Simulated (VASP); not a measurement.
# Electron bands of YSb, by element

YSb (space group Fm3̄m, No. 225), a = 6.246 Å. Calculated in VASP with the LDA functional (11 × 11 × 11 k-points). The size of the dots shows how much of each state lies on each element, as shares of the weight projected on atoms.

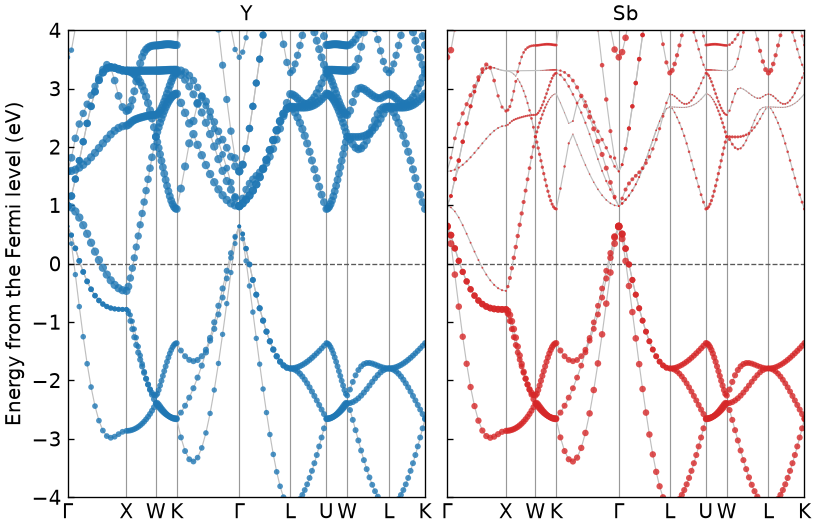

Within 0.3 eV of the Fermi level the states on these lines have 58 % of their weight on Y and 42 % on Sb. The run leaves out spin–orbit coupling, which for Sb splits and shifts bands noticeably.

Cost of the run (VASP, SCF and bands, LDA, YSb, 2 atoms, k-mesh 11×11×11, cutoff 400 eV): 2.3 min of wall time on 2 MPI ranks of AMD EPYC 7R43 (Zen 3), shared host.
